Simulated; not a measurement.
# Magnetic order in a calculation of MnH₂SO₅

MnH₂SO₅ (space group C2/c, No. 15). Collinear spins, PBEsol+U. Red arrows stand for moments up, blue ones for moments down; the arrows' direction in space is only a way to draw them. Other atoms are drawn small. Thin lines mark a cell that repeats in the calculation.

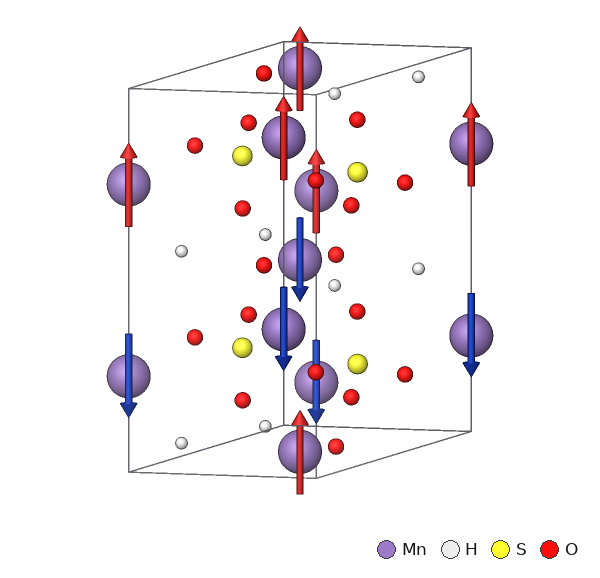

The Mn atoms carry 4.22 μB each, as the program attributes them to the atoms. Counted once each, as many moments point up as down, so the order is antiferromagnetic; the picture shows some atoms more than once. Seen from any one Mn atom, of the 2 Mn at 3.96 Å, 1 is parallel and 1 antiparallel; of the 4 Mn at 5.23 Å, 2 are parallel and 2 antiparallel; of the 4 Mn at 5.46 Å, 2 are parallel and 2 antiparallel. One run doesn't tell whether another order has a lower energy.

Run time: 7 s on 1 × NVIDIA GB200 (shared by up to 2 runs) with 32 threads of Arm Neoverse V2, shared host (SCF, PBEsol+U, spin-polarised, MnH2SO5, 36 atoms, k-mesh 6×3×6, cutoff 420 eV).
